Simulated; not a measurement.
# The gap of GaCuSe2 (I-42d): a ladder of methods and an error budget

Wanted: the gap of GaCuSe2 (I-42d) by functionals, hybrids and G0W0, carried to the basis limit, with what remains uncertain.

Calculated with an electronic-structure code; density functionals, hybrids, G0W0, plane waves, PAW.

**The experiments to reproduce.**

- Gap 1.72 eV: thermal gap from intrinsic conductivity perpendicular to c, 380-530 K; temperature-dependent electrical conductivity; bulk crystal (n-type Bridgman-grown single crystal) (“Growth and anisotropy of transport properties of CuGaSe2 single crystals”, 2018, pmc:6251020).

- Gap 1.7 eV: thermal gap from Hall coefficient in intrinsic region, perpendicular to c; temperature-dependent Hall effect; bulk crystal (n-type Bridgman-grown single crystal) (“Growth and anisotropy of transport properties of CuGaSe2 single crystals”, 2018, pmc:6251020).

This is a report of a sequence of runs, with most program output left out.

In doubt: one-shot GW on d or f shells is unsure (steps 10, 11, 12, 13, 14), so the values of those runs are not to be relied on; masses and optical values from hybrid runs of this build are listed as unsure (step 13), which bears on the screening that GW takes from such a start.

## (1) Starting point

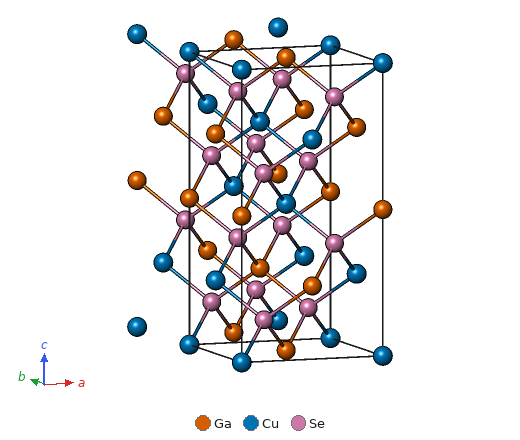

Start, viewed slightly off an axis; gallium orange, copper blue, selenium pink. 1×2×1 cells are drawn. This picture shows the conventional cell, with its axes. Bonds to atoms that aren't drawn are left out. Some periodic images of atoms are drawn too.

The cell and positions come from the Crystallography Open Database and are kept as given unless a step says otherwise.

## (2) PBE bands

Levels along a band path, at the cheap level, show where the edges lie and whether the meshes to come will hold them.

This step: DFT, PBE, plane waves, PAW; PAW set soft_1.

input.yaml reads:

```yaml
crystal:
  lattice:
    - [-2.80955, 2.80955, 5.513]
    - [2.80955, -2.80955, 5.513]
    - [2.80955, 2.80955, -5.513]
  atoms:
    - { symbol: Ga, position: [0.5, 0.5, 0.0] }
    - { symbol: Ga, position: [0.25, 0.75, 0.5] }
    - { symbol: Cu, position: [0.0, 0.0, 0.0] }
    - { symbol: Cu, position: [0.75, 0.25, 0.5] }
    - { symbol: Se, position: [0.375, 0.37562, 0.50062] }
    - { symbol: Se, position: [0.62438, 0.125, 0.99938] }
    - { symbol: Se, position: [0.875, 0.87438, 0.49938] }
    - { symbol: Se, position: [0.12562, 0.625, 0.00062] }
kpoints:
  mp_grid: { grid: [6, 6, 6] }
  band_path:
    path:
      - [[0.0, 0.0, 0.0], [0.0, 0.0, 0.5], [0.25, 0.25, 0.25], [0.0, 0.5, 0.0], [0.0, 0.0, 0.0], [0.5, 0.5, -0.5], [0.31492883, 0.68507117, -0.31492883]]
      - [[-0.31492883, 0.31492883, 0.31492883], [0.0, 0.0, 0.0]]
      - [[0.0, 0.0, 0.5], [-0.12985765, 0.12985765, 0.5]]
      - [[0.5, 0.5, -0.12985765], [0.5, 0.5, -0.5]]
    npoints: 10
hamiltonian:
  xc: pbe
  pseudopotentials: { kind: paw, paw: { folder: soft_1 } }
scf:
  occupations: { method: fermi_dirac, width: 0.02 }
  n_extra_bands: 6
output:
  eigenvalues: true
  forces: true
  stress: true
```

Run with:

```
> dft run input.yaml --threads 24 --pin off --max-ram 110592MiB --backend cuda --events-out ev --progress --plain --runs-dir out --devices 1 --max-vram 157GiB
```

Wall time 2.2 s (1 × NVIDIA GB200 with 24 threads of Arm Neoverse V2, shared host); peak memory 1.1 GiB; 4.6 s of CPU time.

Numbers from this step:

* pressure: 2.849 GPa
* filled bands: 64
* gap: 0.2338 eV
* valence top at: Γ
* conduction bottom at: Γ
* least direct gap: 0.2338 eV

The gap is direct, at Γ.

Electronic bands along the path, in eV, zero at the top of the highest nominally filled band:

```tsv
point	band 61	band 62	band 63	band 64	band 65	band 66	band 67	band 68
Γ	-1.53	-0.13	-0.13	0.00	0.23	1.91	2.28	3.99
X	-0.82	-0.82	-0.50	-0.50	1.19	1.19	3.32	3.32
P	-0.85	-0.85	-0.68	-0.68	1.63	1.63	3.05	3.05
N	-1.34	-1.22	-1.10	-0.55	2.20	2.59	3.23	4.14
Γ	-1.53	-0.13	-0.13	0.00	0.23	1.91	2.28	3.99
M	-1.23	-1.23	-0.91	-0.91	1.88	1.88	1.96	1.96
S	-1.41	-1.19	-0.74	-0.56	1.98	2.41	2.52	3.46
jump to S0	-1.41	-1.19	-0.74	-0.56	1.98	2.41	2.52	3.46
Γ	-1.53	-0.13	-0.13	0.00	0.23	1.91	2.28	3.99
jump to X	-0.82	-0.82	-0.50	-0.50	1.19	1.19	3.32	3.32
R	-0.85	-0.85	-0.69	-0.69	1.47	1.47	3.84	3.84
jump to G	-0.85	-0.85	-0.69	-0.69	1.47	1.47	3.84	3.84
M	-1.23	-1.23	-0.91	-0.91	1.88	1.88	1.96	1.96
```

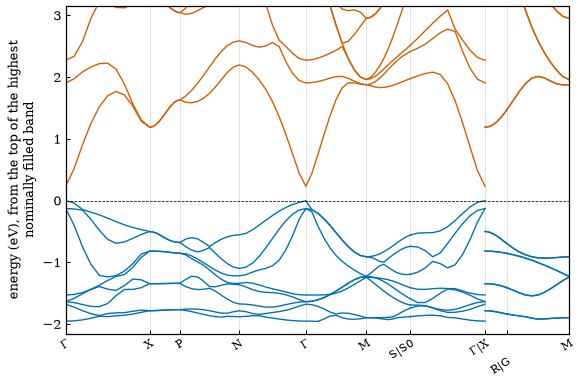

Electronic bands along the path; lines of filled and empty bands in two colours.

## (3) LDA

Another semilocal functional, at almost no cost, to see the spread among them.

This step: DFT, LDA, plane waves, PAW; PAW set soft_1.

input.yaml, the sections that differ from step 2:

```yaml
kpoints:
  mp_grid: { grid: [6, 6, 6] }
  band_path:
    path:
      - [0.0, 0.0, 0.0]
      - [0.0, 0.0, 0.5]
      - [0.25, 0.25, 0.25]
      - [0.0, 0.5, 0.0]
      - [0.5, 0.5, -0.5]
      - [0.31492883, 0.68507117, -0.31492883]
      - [-0.31492883, 0.31492883, 0.31492883]
      - [-0.12985765, 0.12985765, 0.5]
    npoints: 1
hamiltonian:
  xc: lda
  pseudopotentials: { kind: paw, paw: { folder: soft_1 }, xc_functional: pbe }
scf:
  occupations: { method: fixed }
  n_extra_bands: 6
# crystal, output: as in step 2
```

It took 2.2 s on 1 × NVIDIA GB200 with 24 threads; peak memory 1 GiB.

Numbers from this step:

* pressure: -2.983 GPa
* gap: 0.07925 eV
* valence top at: Γ
* conduction bottom at: Γ
* least direct gap: 0.07925 eV

The gap stands −0.15 eV against PBE.

## (4) PBE+SOC

Spin-orbit coupling can split or shift the edges; a non-collinear run measures by how much.

This step: DFT, PBE with spin-orbit coupling, plane waves, PAW; PAW set soft_1.

Edit input.yaml of step 3 so:

```diff
@@ -28,7 +28,10 @@
 hamiltonian:
-  xc: lda
-  pseudopotentials: { kind: paw, paw: { folder: soft_1 }, xc_functional: pbe }
+  xc: pbe
+  pseudopotentials: { kind: paw_fr, paw: { folder: soft_1 } }
 scf:
-  occupations: { method: fixed }
-  n_extra_bands: 6
+  occupations: { method: fermi_dirac, width: 0.02 }
+  n_extra_bands: 12
+magnetization:
+  noncollinear: true
+  spin_orbit: true
 output:
```

The job ended after 2.9 s (1 × NVIDIA GB200 with 24 threads; peak memory 1.6 GiB; 16 s of CPU time).

This step gave:

- pressure: 2.859 GPa
- gap: 0.2018 eV
- valence top at: Γ
- conduction bottom at: Γ
- least direct gap: 0.2018 eV

The gap stands −0.03 eV against PBE.

## (5) r2SCAN

The meta-GGA depends on the orbitals through the kinetic-energy density, which usually opens the gap somewhat.

This step: DFT, r2SCAN, plane waves, PAW; PAW set soft_1.

Edit input.yaml of step 4 so:

```diff
@@ -28,10 +28,7 @@
 hamiltonian:
-  xc: pbe
-  pseudopotentials: { kind: paw_fr, paw: { folder: soft_1 } }
+  xc: r2scan
+  pseudopotentials: { kind: paw, paw: { folder: soft_1 } }
 scf:
-  occupations: { method: fermi_dirac, width: 0.02 }
-  n_extra_bands: 12
-magnetization:
-  noncollinear: true
-  spin_orbit: true
+  occupations: { method: fixed }
+  n_extra_bands: 6
 output:
```

Elapsed: 2.6 s, on 1 × NVIDIA GB200 with 24 threads; peak memory 1.3 GiB; 5.8 s of CPU time.

Numbers from this step:

- pressure: 0.3141 GPa
- gap: 0.6336 eV
- valence top at: Γ
- conduction bottom at: Γ
- least direct gap: 0.6336 eV

The gap stands +0.40 eV against PBE.

## (6) HSE06

The screened hybrid is the usual rung above semilocal functionals: a quarter of exact exchange, cut off beyond a few ångström.

This step: DFT, HSE06, plane waves, PAW; PAW set soft_1.

Edit input.yaml of step 5 so:

```diff
@@ -15,3 +15,3 @@
 kpoints:
-  mp_grid: { grid: [6, 6, 6] }
+  mp_grid: { grid: [4, 4, 4] }
   band_path:
@@ -28,3 +28,3 @@
 hamiltonian:
-  xc: r2scan
+  xc: hse06
   pseudopotentials: { kind: paw, paw: { folder: soft_1 } }
@@ -35,3 +35 @@
   eigenvalues: true
-  forces: true
-  stress: true
```

Run time: 9.7 s. Hardware: 1 × NVIDIA GB200 with 24 threads; peak memory 1.9 GiB.

Numbers from this step:

- gap: 1.430 eV
- valence top at: Γ
- conduction bottom at: Γ
- least direct gap: 1.430 eV

The gap stands +1.20 eV against PBE.

## (7) PBE0

PBE0 differs from HSE06 by long-range exchange, so the pair shows what that tail is worth.

This step: DFT, PBE0, plane waves, PAW; PAW set soft_1.

Edit input.yaml of step 6 so:

```diff
@@ -28,3 +28,3 @@
 hamiltonian:
-  xc: hse06
+  xc: pbe0
   pseudopotentials: { kind: paw, paw: { folder: soft_1 } }
```

Run time: 10 s. Hardware: 1 × NVIDIA GB200 with 24 threads; peak memory 1.9 GiB.

Numbers from this step:

```
gap                  : 2.050 eV
valence top at       : Γ
conduction bottom at : Γ
least direct gap     : 2.050 eV
```

The gap stands +1.82 eV against PBE.

## (8) DDH-PBE0

Here the share of exact exchange is set once to one over ε∞ of the semilocal ground state, the screening that GW applies at long range.

This step: DFT, dielectric-dependent PBE0 (fraction 1/eps_inf of PBE), plane waves, PAW; PAW set soft_1.

Edit input.yaml of step 7 so:

```diff
@@ -14,2 +14,3 @@
     - { symbol: Se, position: [0.12562, 0.625, 0.00062] }
+  host: atoms
 kpoints:
@@ -28,3 +29,6 @@
 hamiltonian:
-  xc: pbe0
+  xc:
+    exchange: pbe
+    correlation: pbe
+    exx: { coeff: inverse_dielectric }
   pseudopotentials: { kind: paw, paw: { folder: soft_1 } }
```

It took 31 s on 1 × NVIDIA GB200 with 24 threads; peak memory 15 GiB.

Numbers from this step:

| Quantity | Value |
| --- | --- |
| gap | 0.8278 eV |
| valence top at | Γ |
| conduction bottom at | Γ |
| least direct gap | 0.8278 eV |
| exact-exchange fraction | 0.08613 |

The gap stands +0.59 eV against PBE; the share of exchange is 0.086, one over an ε∞ of 11.6.

## (9) Dielectric tensor

ε∞ sets how strongly the crystal screens. Perturbation theory gives it with local fields and without a sum over empty bands.

This step: dielectric response by perturbation theory, PBE, plane waves, PAW; PAW set soft_1.

input.yaml reads:

```yaml
crystal:
  lattice:
    - [-2.80955, 2.80955, 5.513]
    - [2.80955, -2.80955, 5.513]
    - [2.80955, 2.80955, -5.513]
  atoms:
    - { symbol: Ga, position: [0.5, 0.5, 0.0] }
    - { symbol: Ga, position: [0.25, 0.75, 0.5] }
    - { symbol: Cu, position: [0.0, 0.0, 0.0] }
    - { symbol: Cu, position: [0.75, 0.25, 0.5] }
    - { symbol: Se, position: [0.375, 0.37562, 0.50062] }
    - { symbol: Se, position: [0.62438, 0.125, 0.99938] }
    - { symbol: Se, position: [0.875, 0.87438, 0.49938] }
    - { symbol: Se, position: [0.12562, 0.625, 0.00062] }
kpoints:
  mp_grid: { grid: [6, 6, 6] }
hamiltonian:
  xc: pbe
  pseudopotentials: { kind: paw, paw: { folder: soft_1 } }
scf:
  occupations: { method: fixed }
dielectric: {}
```

Run time: 27 s. Hardware: 1 × NVIDIA GB200 with 24 threads; peak memory 15 GiB; 6.4 min of CPU time.

This step gave:

| Item | Value |
| --- | --- |
| stated error of ε∞ | 7.3 |

One over ε∞ averages 0.09, well under the quarter of exact exchange in PBE0, which by this rule of thumb may open the gap too far, though a start with so narrow a gap overstates ε∞.

High-frequency dielectric tensor:

```
11.25  0.00  0.00
 0.00 11.25  0.00
 0.00  0.00 11.03
```

## (10) G0W0, 4×4×4 mesh, 156 empty bands, screening to 54 eV, PAW set soft_1 files

Now the one-shot GW correction: screening in the RPA, then the self-energy of the levels asked for. This step takes PAW set soft_1 files.

This step: G0W0 on PBE, plane waves, PAW; PAW set soft_1.

Edit input.yaml of step 9 so:

```diff
@@ -15,3 +15,3 @@
 kpoints:
-  mp_grid: { grid: [6, 6, 6] }
+  mp_grid: { grid: [4, 4, 4] }
 hamiltonian:
@@ -21,2 +21,7 @@
   occupations: { method: fixed }
-dielectric: {}
+gw:
+  n_empty_bands: 156
+  ecut_chi: 54
+  qp_bands: [v2, c2]
+  qp_kpoints: band_edges
+  screening: { model: contour_deformation }
```

Elapsed: 5.7 s, on 1 × NVIDIA GB200 with 24 threads; peak memory 1.6 GiB; 17 s of CPU time.

Numbers from this step:

- bands summed: 220
- RPA ε∞ on this mesh (eigenvalues): 45.90, 45.90, 137.4
- plane waves in the screening matrix: 147
- G0W0 gap on the mesh: 1.066 eV
- k of the valence top: 0, 0, 0
- k of the conduction bottom: 0, 0, 0
- starting gap on the mesh: 0.2316 eV
- least direct G0W0 gap on the computed points: 1.066 eV

The gap on the mesh goes from 0.23 eV to 1.07 eV, a correction of +0.83 eV. The program marks an edge row as in doubt. Between the two edge states, bare exchange in place of the xc potential would open the gap by 8.64 eV, and correlation takes back 7.80 eV.

## (11) G0W0, 4×4×4 mesh, 443 empty bands, screening to 108 eV, PAW set soft_1 files

Another rung: the empty bands reach about as high as the screening cutoff, so the two stay in balance.

Edit input.yaml of step 10 so:

```diff
@@ -22,4 +22,4 @@
 gw:
-  n_empty_bands: 156
-  ecut_chi: 54
+  n_empty_bands: 443
+  ecut_chi: 108
   qp_bands: [v2, c2]
```

Wall time 15 s (1 × NVIDIA GB200 with 24 threads); peak memory 2.4 GiB.

Numbers from this step:

- bands summed: 507
- RPA ε∞ on this mesh (eigenvalues): 45.69, 45.69, 136.1
- plane waves in the screening matrix: 445
- G0W0 gap on the mesh: 0.7720 eV
- k of the valence top: 0, 0, 0
- k of the conduction bottom: 0, 0, 0
- starting gap on the mesh: 0.2316 eV
- least direct G0W0 gap on the computed points: 0.7720 eV

Against the run with 4×4×4 mesh, 156 empty bands, screening to 54 eV, PAW set soft_1 files, the gap moves by −0.29 eV.

## (12) G0W0, 4×4×4 mesh, 954 empty bands, screening to 180 eV, PAW set soft_1 files

Edit input.yaml of step 11 so:

```diff
@@ -22,4 +22,4 @@
 gw:
-  n_empty_bands: 443
-  ecut_chi: 108
+  n_empty_bands: 954
+  ecut_chi: 180.0
   qp_bands: [v2, c2]
```

Wall time 59 s (1 × NVIDIA GB200 with 24 threads); peak memory 4.7 GiB; 2.3 min of CPU time.

This step gave:

* bands summed: 1018
* RPA ε∞ on this mesh (eigenvalues): 45.69, 45.69, 136.1
* plane waves in the screening matrix: 977
* q-points in the mesh: 64
* G0W0 gap on the mesh: 0.6625 eV
* k of the valence top: 0, 0, 0
* k of the conduction bottom: 0, 0, 0
* starting gap on the mesh: 0.2316 eV
* Z at the valence top: 0.6652
* Z at the conduction bottom: 0.7269
* least direct G0W0 gap on the computed points: 0.6625 eV

Against the run with 4×4×4 mesh, 443 empty bands, screening to 108 eV, PAW set soft_1 files, the gap moves by −0.11 eV.

Limits: finite bands, cutoff and mesh; mesh may overstate the screening; d shell near the gap, gap tends to lie low; no spin-orbit coupling; coarse k mesh. v1 is the top filled band, c1 the lowest empty one. The levels before and after the correction (eV, zero at the valence-band top of each column):

```tsv
	conduction bottom	valence top
Kohn-Sham	0.23	0.00
G0W0	0.66	0.00
```

```tsv
	level	occupation	energy (eV)
Kohn-Sham	Γ v2	2	-0.128
Kohn-Sham	Γ v1	2	0.000
Kohn-Sham	Γ c1	0	0.232
Kohn-Sham	Γ c2	0	1.905
G0W0	Γ v2	2	-0.132
G0W0	Γ v1	2	0.000
G0W0	Γ c1	0	0.663
G0W0	Γ c2	0	2.180
```

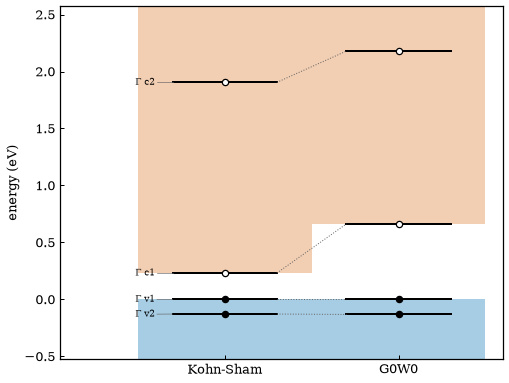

Levels before and after the correction. Shaded: valence and conduction bands. Filled marks are occupied levels, open marks empty ones.

How the two edges are built up, in eV (the quasiparticle level is the starting level plus Σx plus Σc less Vxc):

```tsv
run	edge	start	Σx	Σc	Vxc	Z	QP
220 bands	valence top	8.54	-31.69	4.60	-26.75	0.67	8.21
220 bands	conduction bottom	8.77	-11.19	-3.20	-14.89	0.73	9.27
507 bands	valence top	8.54	-31.69	4.64	-26.75	0.67	8.24
507 bands	conduction bottom	8.77	-11.19	-3.46	-14.89	0.73	9.01
1018 bands	valence top	8.54	-31.69	4.58	-26.75	0.67	8.18
1018 bands	conduction bottom	8.77	-11.19	-3.63	-14.89	0.73	8.84
```

## (13) G0W0@HSE06, 4×4×4 mesh, 443 empty bands, screening to 108 eV, PAW set soft_1 files

The same correction from a different start measures what one shot leaves open. Bands and cutoff differ from the step before, so it is read against an earlier run that matches them.

This step: G0W0 on HSE06, plane waves, PAW; PAW set soft_1.

Edit input.yaml of step 12 so:

```diff
@@ -17,3 +17,3 @@
 hamiltonian:
-  xc: pbe
+  xc: hse06
   pseudopotentials: { kind: paw, paw: { folder: soft_1 } }
@@ -22,4 +22,4 @@
 gw:
-  n_empty_bands: 954
-  ecut_chi: 180.0
+  n_empty_bands: 443
+  ecut_chi: 108
   qp_bands: [v2, c2]
```

Elapsed: 39 s, on 1 × NVIDIA GB200 with 24 threads; peak memory 3.2 GiB.

This step gave:

- bands summed: 507
- RPA ε∞ on this mesh (eigenvalues): 6.953, 6.953, 7.112
- plane waves in the screening matrix: 445
- G0W0 gap on the mesh: 1.434 eV
- k of the valence top: 0, 0, 0
- k of the conduction bottom: 0, 0, 0
- starting gap on the mesh: 1.430 eV
- least direct G0W0 gap on the computed points: 1.434 eV

Against the run with 4×4×4 mesh, 443 empty bands, screening to 108 eV, PAW set soft_1 files on PBE, the gap moves by +0.66 eV, while the start moved by +1.20 eV.

## (14) G0W0@PBE, 4×4×4 mesh, 443 empty bands, screening to 108 eV, plasmon pole, PAW set soft_1 files

A plasmon pole stands in for the full frequency dependence of the screening; this run shows what that costs in accuracy.

This step: G0W0 on PBE, plane waves, PAW; PAW set soft_1.

Edit input.yaml of step 13 so:

```diff
@@ -17,3 +17,3 @@
 hamiltonian:
-  xc: hse06
+  xc: pbe
   pseudopotentials: { kind: paw, paw: { folder: soft_1 } }
@@ -26,2 +26,2 @@
   qp_kpoints: band_edges
-  screening: { model: contour_deformation }
+  screening: { model: godby_needs }
```

Wall time 11 s (1 × NVIDIA GB200 with 24 threads); peak memory 3.2 GiB.

This step gave:

| Quantity | Value |
| --- | --- |
| bands summed | 507 |
| plasmon-pole fit frequency | 31.84 eV |
| RPA ε∞ on this mesh (eigenvalues) | 45.69, 45.69, 136.1 |
| plane waves in the screening matrix | 445 |
| G0W0 gap on the mesh | 0.7907 eV |
| k of the valence top | 0, 0, 0 |
| k of the conduction bottom | 0, 0, 0 |
| starting gap on the mesh | 0.2316 eV |
| least direct G0W0 gap on the computed points | 0.7907 eV |

Against the run with 4×4×4 mesh, 443 empty bands, screening to 108 eV, PAW set soft_1 files, the gap moves by +0.019 eV.

(Continued in part 2 of 2.)

[Paths, hosts, dates, memory and timing lines, banners, echoed tables and standing remarks are left out of the program output.]

[Logs are printed without paths, hosts, clocks, repeated set-up lines and the standing remarks that a program may print on its own settings, such as how far it seeks lower states.]

[Runs of the session that timed out or met a known fault of the program may be left out.]

[Cells called generated may have been cut or substituted from an entry of the Crystallography Open Database or the Materials Project.]

[Hosts, paths, dates, database ids (printed as entryN), source tags and the programs' standing remarks are cut or masked in the printed files.]
